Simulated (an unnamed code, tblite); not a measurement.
**[Ni(CN)4]2- (C4N4Ni (-2)): which spin state is lowest**

Aim: set other spin states of [Ni(CN)4]2- (C4N4Ni (-2)) against its singlet, on many levels of theory.

Method: as each input shows; program: unnamed code, Gaussian basis.

Levels to be run: triplet, relaxed (GFN1-xTB, GFN2-xTB, PBE0-D4/def2-TZVPD, PBE-D4/def2-TZVPD, r2SCAN-D4/def2-TZVPD, B3LYP-D4/def2-TZVPD, LC-ωPBE/def2-TZVPD, revPBE-D4/def2-TZVPD, B2PLYP/def2-TZVPD, LDA/def2-TZVPD, PBE+10HF/def2-SVPD, PBE+15HF/def2-SVPD, PBE+40HF/def2-SVPD, HF/STO-3G, MP2/def2-TZVPD); broken-symmetry singlet, at the geometry of the singlet (PBE0-D4/def2-TZVPD, PBE-D4/def2-TZVPD, r2SCAN-D4/def2-TZVPD); the singlet's energies come from earlier runs.

### Step 1. The relaxed structure

The geometry is that of the singlet, from an earlier relaxation (PBE-D4/def2-SVPD).

9 atoms, charge -2, spin multiplicity 1.

Atoms are counted from 1 here; the program's logs count them from 0.

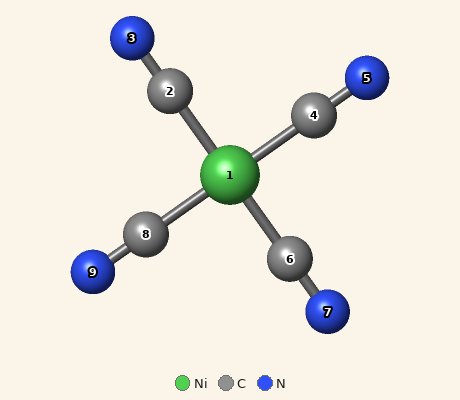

The geometry (nickel green, carbon grey, nitrogen blue); atoms are numbered from 1 in the order of the file.

As a file:

```xyz
9
charge -2, multiplicity 1
Ni    0.0000    0.0000   -0.0002
C     1.8751   -0.0010   -0.0340
N     3.0578   -0.0018   -0.0568
C     0.0014    1.8754    0.0121
N     0.0021    3.0582    0.0216
C    -1.8752    0.0011    0.0305
N    -3.0579    0.0017    0.0489
C    -0.0013   -1.8754   -0.0090
N    -0.0020   -3.0583   -0.0131
```

Formally the metal is d8. No spin-orbit coupling is included. The ion is computed in the gas phase, without counter-ions or solvent.

### Step 2. Relaxing the triplet

Input file in.yaml:

```yaml
crystal:
  periodic: [false, false, false]
  atoms:
    - {symbol: Ni, position_ang: [0.000006, 0.000007, -0.000223]}
    - {symbol: C, position_ang: [1.875087, -0.001039, -0.034011]}
    - {symbol: N, position_ang: [3.057770, -0.001806, -0.056767]}
    - {symbol: C, position_ang: [0.001350, 1.875373, 0.012070]}
    - {symbol: N, position_ang: [0.002087, 3.058237, 0.021623]}
    - {symbol: C, position_ang: [-1.875160, 0.001148, 0.030492]}
    - {symbol: N, position_ang: [-3.057918, 0.001697, 0.048871]}
    - {symbol: C, position_ang: [-0.001257, -1.875370, -0.008972]}
    - {symbol: N, position_ang: [-0.001975, -3.058266, -0.013092]}
basis:
  gaussian: {orbitals: def2-SVPD}
total_charge: -2
magnetization: {spin_polarized: true, initial_magnetization: 2}
hamiltonian: {xc: pbe, dispersion: d4}
scf: {lower_state_search: "off"}
output: {orbitals: {seedname: orbitals}}
relax: {f_tol: 0.02, max_steps: 100}
```

On the command line:

```console
> dft run in.yaml --threads 4 --pin off --events-out ev --progress --plain --max-ram 8704MiB
```

The log of the run, shortened:

```text
Functional definition: PBE
  name "PBE"
  cite "Perdew, Burke & Ernzerhof, Phys. Rev. Lett. 77, 3865 (1996) doi:10.1103/PhysRevLett.77.3865"
  parent pbe
[...]
1769 factors; their error is unknown
[...]
mean field -51119.26247119 eV, -1878.5982459355 hartree, gradient 1.7e-6 eV, S^2 2.006900; 0 other end points of the search recorded, 0 dependent functions left out
[...]
reference -51119.26253443 eV, -1878.5982482597 hartree; 42, 40 occupied and 152, 154 virtual orbitals, 1769 factors
relax step   1: F+E_penalty+E_count = -51119.60839684 eV  Δ(F+E_penalty+E_count) = +0.000e0 eV  max|allowed force component| = 2.487e0 eV/Å  Δτ_max = 0.0000 Å  (85 SCF iters, accepted)
[...]
relax step   5: F+E_penalty+E_count = -51120.55134034 eV  Δ(F+E_penalty+E_count) = -5.832e-2 eV  max|allowed force component| = 2.000e-1 eV/Å  Δτ_max = 0.2000 Å  (33 SCF iters, accepted)
[...]
relax step   9: F+E_penalty+E_count = -51121.41136535 eV  Δ(F+E_penalty+E_count) = -1.702e-1 eV  max|allowed force component| = 4.058e-1 eV/Å  Δτ_max = 0.1948 Å  (30 SCF iters, accepted)
[...]
relax step  13: F+E_penalty+E_count = -51121.65050862 eV  Δ(F+E_penalty+E_count) = -4.245e-3 eV  max|allowed force component| = 5.879e-1 eV/Å  Δτ_max = 0.2000 Å  (30 SCF iters, accepted)
[...]
relax step  17: F+E_penalty+E_count = -51121.69411482 eV  Δ(F+E_penalty+E_count) = -2.098e-3 eV  max|allowed force component| = 2.593e-2 eV/Å  Δτ_max = 0.0180 Å  (24 SCF iters, accepted)
[...]
relax step  18: F+E_penalty+E_count = -51121.69406678 eV  Δ(F+E_penalty+E_count) = +4.804e-5 eV  max|allowed force component| = 5.729e-2 eV/Å  Δτ_max = 0.0122 Å  (24 SCF iters, rejected (line search))
[...]
relax step  19: F+E_penalty+E_count = -51121.69419368 eV  Δ(F+E_penalty+E_count) = -7.886e-5 eV  max|allowed force component| = 1.116e-2 eV/Å  Δτ_max = 0.0059 Å  (24 SCF iters, accepted)
Total energy: -51121.69426031 eV, -1878.6876125375 hartree
Atom 0 at    -0.004701     0.001579    -0.273443 Å, force    -0.000053    -0.000025    -0.002121 eV/Å
Atom 1 at     1.824534     0.005497    -0.999884 Å, force     0.010628     0.000004    -0.006159 eV/Å
Atom 2 at     2.884091     0.008512    -1.528962 Å, force    -0.010880    -0.000112     0.005374 eV/Å
Atom 3 at     0.016640     1.515051     0.944650 Å, force    -0.000035     0.000300     0.000442 eV/Å
Atom 4 at     0.029309     2.456225     1.662312 Å, force    -0.000065    -0.001486     0.001419 eV/Å
Atom 5 at    -1.857820     0.005713    -0.936587 Å, force    -0.010937     0.000078    -0.005852 eV/Å
Atom 6 at    -2.934932     0.008636    -1.428946 Å, force     0.011165     0.000040     0.005053 eV/Å
Atom 7 at     0.015523    -1.525906     0.927060 Å, force     0.000074    -0.000267     0.000414 eV/Å
Atom 8 at     0.027345    -2.475326     1.633791 Å, force     0.000103     0.001467     0.001430 eV/Å
Dipole moment:    -0.005343     0.001795    -0.310823 e Å
Checks for a lower state left out: stability, starts, cluster_reference, orbital_swaps, neighbouring_geometries, increment
```

Run time: 83 s. Hardware: 4 threads of Arm Neoverse V2, shared host.

Along the way: (the energy doesn't fall at every step)

```
step  energy from step 1 (eV)  largest force component (eV/Å)
   1                   0.0000                          2.4868
   2                  -0.6205                          1.4101
   3                  -0.8699                          0.1894
   4                  -0.8846                          0.0964
   5                  -0.9429                          0.2000
   6                  -1.1478                          1.0379
   7                  -1.4001                          0.3755
   8                  -1.6328                          0.4683
   9                  -1.8030                          0.4058
  10                  -1.9146                          0.4962
  11                  -1.9887                          0.5760
  12                  -2.0379                          0.8189
  13                  -2.0421                          0.5879
  14                  -2.0758                          0.3740
  15                  -2.0742                          0.1368
  16                  -2.0836                          0.0718
  17                  -2.0857                          0.0259
  18                  -2.0857                          0.0573
  19                  -2.0858                          0.0112
```

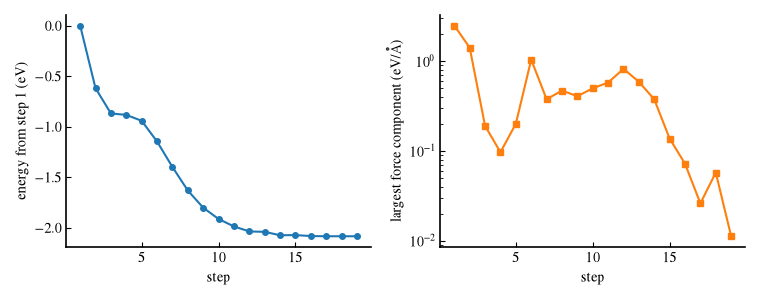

Energy and force, step by step.

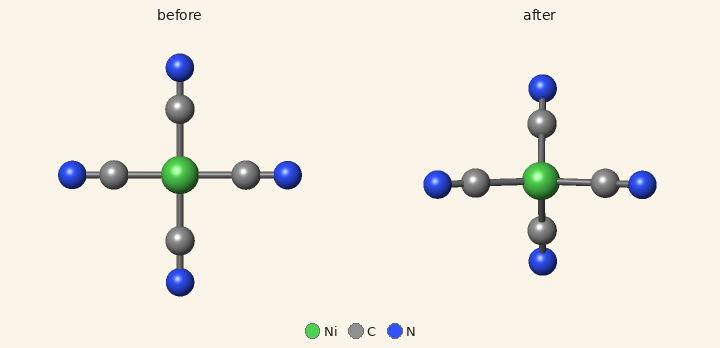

Before and after, at one scale.

Distances of close pairs at the start and the end, largest changes first:

```
  bond  before (Å)  after (Å)  change (Å)
Ni1–C2       1.875      1.968      +0.093
Ni1–C6       1.875      1.968      +0.093
Ni1–C8       1.875      1.943      +0.067
Ni1–C4       1.875      1.943      +0.067
 C6–N7       1.183      1.184      +0.001
 C2–N3       1.183      1.184      +0.001
 C4–N5       1.183      1.184      +0.001
 C8–N9       1.183      1.184      +0.001
```

### Step 3. Triplet, first pass, PBE-D4/def2-SVP

start.molden holds the orbitals of an earlier run on this state, given as this run's starting guess.

Input file in.yaml:

```yaml
crystal:
  periodic: [false, false, false]
  atoms:
    - {symbol: Ni, position_ang: [-0.004701, 0.001579, -0.273443]}
    - {symbol: C, position_ang: [1.824534, 0.005497, -0.999884]}
    - {symbol: N, position_ang: [2.884091, 0.008512, -1.528962]}
    - {symbol: C, position_ang: [0.016640, 1.515051, 0.944650]}
    - {symbol: N, position_ang: [0.029309, 2.456225, 1.662312]}
    - {symbol: C, position_ang: [-1.857820, 0.005713, -0.936587]}
    - {symbol: N, position_ang: [-2.934932, 0.008636, -1.428946]}
    - {symbol: C, position_ang: [0.015523, -1.525906, 0.927060]}
    - {symbol: N, position_ang: [0.027345, -2.475326, 1.633791]}
basis:
  gaussian: {orbitals: def2-SVP, initial_orbitals: start.molden}
total_charge: -2
magnetization: {spin_polarized: true, initial_magnetization: 2}
hamiltonian: {xc: pbe, dispersion: d4}
output: {orbitals: {seedname: orbitals}}
```

The command is unchanged.

The log of the run:

```text
Functional definition: PBE
  name "PBE"
  cite "Perdew, Burke & Ernzerhof, Phys. Rev. Lett. 77, 3865 (1996) doi:10.1103/PhysRevLett.77.3865"
  parent pbe
  parameter kappa = 0.804
  parameter beta = 0.06672455060314922
  exchange = pbe_x(kappa = kappa, mu = beta*pi^2/3)
  correlation = pbe_c(beta = beta)
1712 factors; their error is unknown
mean field evaluation 1: about -51119.3582 eV, gradient 8.5e0 eV
mean field evaluation 2: about -51119.7590 eV, gradient 3.2e-1 eV
mean field evaluation 4: about -51119.6735 eV, gradient 1.3e-1 eV
mean field evaluation 8: about -51119.6736 eV, gradient 9.0e-6 eV
mean field evaluation 16: about -51069.9722 eV, gradient 1.1e2 eV
mean field evaluation 32: about -51119.6736 eV, gradient 2.7e-2 eV
mean field evaluation 64: about -51118.7233 eV, gradient 1.1e-1 eV
mean field -51119.67357184 eV, -1878.6133536060 hartree, gradient 9.0e-6 eV, S^2 2.006039; 7 other end points of the search recorded, 0 dependent functions left out
reference -51119.67362430 eV, -1878.6133555336 hartree; 42, 40 occupied and 101, 103 virtual orbitals, 1712 factors
Total energy: -51119.99318488 eV, -1878.6250991686 hartree
```

It took 11 s on 4 threads of Arm Neoverse V2, shared host.

Report: HOMO 2.80 eV, LUMO 3.82 eV (over both spins); ⟨S²⟩ 2.006 (pure: 2.00). Doubts: highest occupied level lies above zero.

### Step 4. Triplet, GFN1-xTB

Tight binding, by tblite at 300 K electronic temperature and without a spin-polarisation term:

```python
tblite.interface.Calculator('GFN1-xTB', numbers, positions, charge=-2, uhf=2).singlepoint()
```

Energy -694.8909 eV.

### Step 5. Triplet, GFN2-xTB

Tight binding, by tblite at 300 K electronic temperature and without a spin-polarisation term:

```python
tblite.interface.Calculator('GFN2-xTB', numbers, positions, charge=-2, uhf=2).singlepoint()
```

Energy -686.1898 eV.

### Step 6. Triplet, PBE0-D4/def2-TZVPD

Changes to in.yaml since step 3:

```diff
@@ -13,6 +13,7 @@
 basis:
-  gaussian: {orbitals: def2-SVP, initial_orbitals: start.molden}
+  gaussian: {orbitals: def2-TZVPD, initial_orbitals: start.molden}
 total_charge: -2
 magnetization: {spin_polarized: true, initial_magnetization: 2}
-hamiltonian: {xc: pbe, dispersion: d4}
+hamiltonian: {xc: pbe0, dispersion: d4}
+scf: {omitted_lower_state_checks: [starts]}
 output: {orbitals: {seedname: orbitals}}
```

The command is unchanged.

The log of the run:

```text
Functional definition: PBE0
  name "PBE0"
  cite "Adamo & Barone, J. Chem. Phys. 110, 6158 (1999) doi:10.1063/1.478522"
  cite "Perdew, Burke & Ernzerhof, Phys. Rev. Lett. 77, 3865 (1996) doi:10.1103/PhysRevLett.77.3865"
  parent pbe
  parameter a = 0.25
  parameter kappa = 0.804
  parameter beta = 0.06672455060314922
  exchange = (1 - a)*pbe_x(kappa = kappa, mu = beta*pi^2/3) + a*exact_x
  correlation = pbe_c(beta = beta)
these checks for a lower state are left out or cut short: starts
1981 factors; their error is unknown
mean field evaluation 1: about -51129.4208 eV, gradient 1.3e2 eV
mean field evaluation 2: about -51136.2949 eV, gradient 7.4e0 eV
mean field evaluation 4: about -51137.1030 eV, gradient 5.1e-2 eV
mean field evaluation 8: about -51137.2229 eV, gradient 8.0e-6 eV
mean field -51137.22290465 eV, -1879.2582796911 hartree, gradient 8.0e-6 eV, S^2 2.012726; 0 other end points of the search recorded, 0 dependent functions left out
reference -51137.22295256 eV, -1879.2582814519 hartree; 42, 40 occupied and 302, 304 virtual orbitals, 1981 factors
Total energy: -51137.50097687 eV, -1879.2684986567 hartree
Checks for a lower state left out: starts
```

Wall time 35 s (4 threads of Arm Neoverse V2, shared host); peak memory 1.9 GiB.

Report: HOMO 0.06 eV, LUMO 4.81 eV (over both spins); ⟨S²⟩ 2.013 (pure: 2.00). Doubts: highest occupied level lies above zero.

### Step 7. Triplet, PBE-D4/def2-TZVPD

Changes to in.yaml since step 6:

```diff
@@ -16,3 +16,3 @@
 magnetization: {spin_polarized: true, initial_magnetization: 2}
-hamiltonian: {xc: pbe0, dispersion: d4}
+hamiltonian: {xc: pbe, dispersion: d4}
 scf: {omitted_lower_state_checks: [starts]}
```

Same command.

The log of the run:

```text
Functional definition: PBE
  name "PBE"
  cite "Perdew, Burke & Ernzerhof, Phys. Rev. Lett. 77, 3865 (1996) doi:10.1103/PhysRevLett.77.3865"
  parent pbe
  parameter kappa = 0.804
  parameter beta = 0.06672455060314922
  exchange = pbe_x(kappa = kappa, mu = beta*pi^2/3)
  correlation = pbe_c(beta = beta)
these checks for a lower state are left out or cut short: starts
1874 factors; their error is unknown
mean field evaluation 1: about -51137.5564 eV, gradient 1.0e1 eV
mean field evaluation 2: about -51138.0882 eV, gradient 9.0e-1 eV
mean field evaluation 4: about -51138.0805 eV, gradient 2.1e-1 eV
mean field evaluation 8: about -51138.0807 eV, gradient 1.7e-5 eV
mean field -51138.08068049 eV, -1879.2898023718 hartree, gradient 1.7e-5 eV, S^2 2.006486; 0 other end points of the search recorded, 0 dependent functions left out
reference -51138.08073727 eV, -1879.2898044587 hartree; 42, 40 occupied and 302, 304 virtual orbitals, 1874 factors
Total energy: -51138.40029786 eV, -1879.3015480937 hartree
Checks for a lower state left out: starts
```

It took 11 s on 4 threads of Arm Neoverse V2, shared host; peak memory 0.72 GiB.

From the report: HOMO 1.95 eV, LUMO 2.96 eV (over both spins); ⟨S²⟩ 2.006 (pure: 2.00). Doubts: highest occupied level lies above zero.

### Step 8. Triplet, r2SCAN-D4/def2-TZVPD

Changes to in.yaml since step 7:

```diff
@@ -16,3 +16,3 @@
 magnetization: {spin_polarized: true, initial_magnetization: 2}
-hamiltonian: {xc: pbe, dispersion: d4}
+hamiltonian: {xc: r2scan, dispersion: d4}
 scf: {omitted_lower_state_checks: [starts]}
```

Same command.

The log of the run:

```text
Functional definition: r2SCAN
  name "r2SCAN"
  cite "Furness, Kaplan, Ning, Perdew & Sun, J. Phys. Chem. Lett. 11, 8208 (2020) doi:10.1021/acs.jpclett.0c02405"
  cite "Furness, Kaplan, Ning, Perdew & Sun, J. Phys. Chem. Lett. 11, 9248 (2020) doi:10.1021/acs.jpclett.0c03077"
  parent r2scan
  parameter k0 = 0.174
  parameter k1 = 0.065
  parameter a1 = 4.9479
  exchange = r2scan_x(k0 = k0, k1 = k1, a1 = a1)
  correlation = r2scan_c
these checks for a lower state are left out or cut short: starts
1874 factors; their error is unknown
mean field evaluation 1: about -51150.2672 eV, gradient 5.4e0 eV
mean field evaluation 2: about -51150.4306 eV, gradient 3.3e-1 eV
mean field evaluation 4: about -51150.4198 eV, gradient 2.5e-1 eV
mean field evaluation 8: about -51150.4200 eV, gradient 2.0e-5 eV
mean field -51150.41995065 eV, -1879.7432621864 hartree, gradient 2.0e-5 eV, S^2 2.010724; 0 other end points of the search recorded, 0 dependent functions left out
reference -51150.41997741 eV, -1879.7432631697 hartree; 42, 40 occupied and 302, 304 virtual orbitals, 1874 factors
Total energy: -51150.50793593 eV, -1879.7464955858 hartree
Checks for a lower state left out: starts
```

Run time: 25 s. Hardware: 4 threads of Arm Neoverse V2, shared host; peak memory 0.82 GiB.

From the report: HOMO 1.43 eV, LUMO 3.42 eV (over both spins); ⟨S²⟩ 2.011 (pure: 2.00). Doubts: highest occupied level lies above zero.

### Step 9. Triplet, B3LYP-D4/def2-TZVPD

Changes to in.yaml since step 8:

```diff
@@ -16,3 +16,3 @@
 magnetization: {spin_polarized: true, initial_magnetization: 2}
-hamiltonian: {xc: r2scan, dispersion: d4}
+hamiltonian: {xc: {name: B3LYP}, dispersion: d4}
 scf: {omitted_lower_state_checks: [starts]}
```

Same command.

The log of the run, shortened:

```text
Functional definition: B3LYP
  name "B3LYP"
  cite "Stephens, Devlin, Chabalowski & Frisch, J. Phys. Chem. 98, 11623 (1994) doi:10.1021/j100096a001"
  cite "Becke, Phys. Rev. A 38, 3098 (1988) doi:10.1103/PhysRevA.38.3098"
  cite "Lee, Yang & Parr, Phys. Rev. B 37, 785 (1988) doi:10.1103/PhysRevB.37.785"
  cite "Vosko, Wilk & Nusair, Can. J. Phys. 58, 1200 (1980) doi:10.1139/p80-159"
[...]
1941 factors; their error is unknown
[...]
mean field -51157.33398748 eV, -1879.9973483533 hartree, gradient 4.2e-5 eV, S^2 2.010952; 0 other end points of the search recorded, 0 dependent functions left out
reference -51157.33432111 eV, -1879.9973606141 hartree; 42, 40 occupied and 302, 304 virtual orbitals, 1941 factors
Total energy: -51157.84518091 eV, -1880.0161343657 hartree
Checks for a lower state left out: starts
```

Run time: 33 s. Hardware: 4 threads of Arm Neoverse V2, shared host; peak memory 1.9 GiB.

HOMO 0.36 eV, LUMO 4.27 eV (over both spins); ⟨S²⟩ 2.011 (pure: 2.00). Doubts: highest occupied level lies above zero.

### Step 10. Triplet, LC-ωPBE/def2-TZVPD

Changes to in.yaml since step 9:

```diff
@@ -16,3 +16,3 @@
 magnetization: {spin_polarized: true, initial_magnetization: 2}
-hamiltonian: {xc: {name: B3LYP}, dispersion: d4}
+hamiltonian: {xc: {name: LC-wPBE}}
 scf: {omitted_lower_state_checks: [starts]}
```

Same command.

The log of the run, shortened:

```text
Functional definition: LC-wPBE
  name "LC-wPBE"
  cite "Vydrov & Scuseria, J. Chem. Phys. 125, 234109 (2006) doi:10.1063/1.2409292"
  cite "Heyd & Scuseria, J. Chem. Phys. 120, 7274 (2004) doi:10.1063/1.1668634"
  cite "Ernzerhof & Perdew, J. Chem. Phys. 109, 3313 (1998) doi:10.1063/1.476928"
  cite "Perdew, Burke & Ernzerhof, Phys. Rev. Lett. 77, 3865 (1996) doi:10.1103/PhysRevLett.77.3865"
  parent pbe
[...]
1874 factors; their error is unknown
589 factors; integrals over basis functions are off by at most 3.6e-5 eV
[...]
mean field -51142.60995411 eV, -1879.4562501073 hartree, gradient 3.2e-5 eV, S^2 2.008281; 0 other end points of the search recorded, 0 dependent functions left out
reference -51142.60995412 eV, -1879.4562501076 hartree; 42, 40 occupied and 302, 304 virtual orbitals, 1874 factors
Total energy: -51142.60995412 eV, -1879.4562501076 hartree
Checks for a lower state left out: starts
```

Run time: 36 s. Hardware: 4 threads of Arm Neoverse V2, shared host; peak memory 2.2 GiB.

HOMO -2.62 eV, LUMO 6.85 eV (over both spins); ⟨S²⟩ 2.008 (pure: 2.00).

### Step 11. Triplet, revPBE-D4/def2-TZVPD

Changes to in.yaml since step 10:

```diff
@@ -16,3 +16,3 @@
 magnetization: {spin_polarized: true, initial_magnetization: 2}
-hamiltonian: {xc: {name: LC-wPBE}}
+hamiltonian: {xc: {name: revPBE}, dispersion: d4}
 scf: {omitted_lower_state_checks: [starts]}
```

The command is unchanged.

The log of the run:

```text
Functional definition: revPBE
  name "revPBE"
  cite "Zhang & Yang, Phys. Rev. Lett. 80, 890 (1998) doi:10.1103/PhysRevLett.80.890"
  cite "Perdew, Burke & Ernzerhof, Phys. Rev. Lett. 77, 3865 (1996) doi:10.1103/PhysRevLett.77.3865"
  parameter kappa = 1.245
  parameter beta = 0.06672455060314922
  exchange = pbe_x(kappa = kappa, mu = beta*pi^2/3)
  correlation = pbe_c(beta = beta)
these checks for a lower state are left out or cut short: starts
1874 factors; their error is unknown
mean field evaluation 1: about -51150.6287 eV, gradient 1.0e1 eV
mean field evaluation 2: about -51151.0900 eV, gradient 8.5e-1 eV
mean field evaluation 4: about -51151.0805 eV, gradient 2.1e-1 eV
mean field evaluation 8: about -51151.0806 eV, gradient 1.7e-5 eV
mean field -51151.08060534 eV, -1879.7675407986 hartree, gradient 1.7e-5 eV, S^2 2.006746; 0 other end points of the search recorded, 0 dependent functions left out
reference -51151.08067476 eV, -1879.7675433497 hartree; 42, 40 occupied and 302, 304 virtual orbitals, 1874 factors
Total energy: -51151.92229164 eV, -1879.7984721994 hartree
Checks for a lower state left out: starts
```

Run time: 11 s. Hardware: 4 threads of Arm Neoverse V2, shared host; peak memory 0.72 GiB.

From the report: HOMO 2.03 eV, LUMO 3.11 eV (over both spins); ⟨S²⟩ 2.007 (pure: 2.00). Doubts: highest occupied level lies above zero.

### Step 12. Triplet, B2PLYP/def2-TZVPD

Changes to in.yaml since step 11:

```diff
@@ -16,4 +16,3 @@
 magnetization: {spin_polarized: true, initial_magnetization: 2}
-hamiltonian: {xc: {name: revPBE}, dispersion: d4}
+hamiltonian: {xc: {name: B2PLYP}}
 scf: {omitted_lower_state_checks: [starts]}
-output: {orbitals: {seedname: orbitals}}
```

Launched as before.

The log of the run, shortened:

```text
Functional definition: B2PLYP
  name "B2PLYP"
  cite "Grimme, J. Chem. Phys. 124, 034108 (2006) doi:10.1063/1.2148954"
  cite "Becke, Phys. Rev. A 38, 3098 (1988) doi:10.1103/PhysRevA.38.3098"
  cite "Lee, Yang & Parr, Phys. Rev. B 37, 785 (1988) doi:10.1103/PhysRevB.37.785"
[...]
2321 factors; integrals over basis functions are off by at most 7.3e-4 eV
[...]
mean field -51124.78691542 eV, -1878.8012655163 hartree, gradient 2.9e-6 eV, S^2 2.014673; 0 other end points of the search recorded, 0 dependent functions left out
13 core orbitals not correlated: weight in the atoms' cores, before any rotation towards them, 1.000 or more for the frozen orbitals, at most 0.000 for the correlated occupied ones
reference -51124.78714082 eV, -1878.8012737996 hartree; 29, 27 occupied and 302, 304 virtual orbitals, 2321 factors
second order -66.90967127 eV of doubles, -0.00000000 eV of singles
Total energy: -51142.85275206 eV, -1879.4651727675 hartree
Checks for a lower state left out: starts
```

Wall time 42 s (4 threads of Arm Neoverse V2, shared host); peak memory 1.8 GiB.

⟨S²⟩ 2.015 (pure: 2.00).

(Continued in part 2 of 2.)
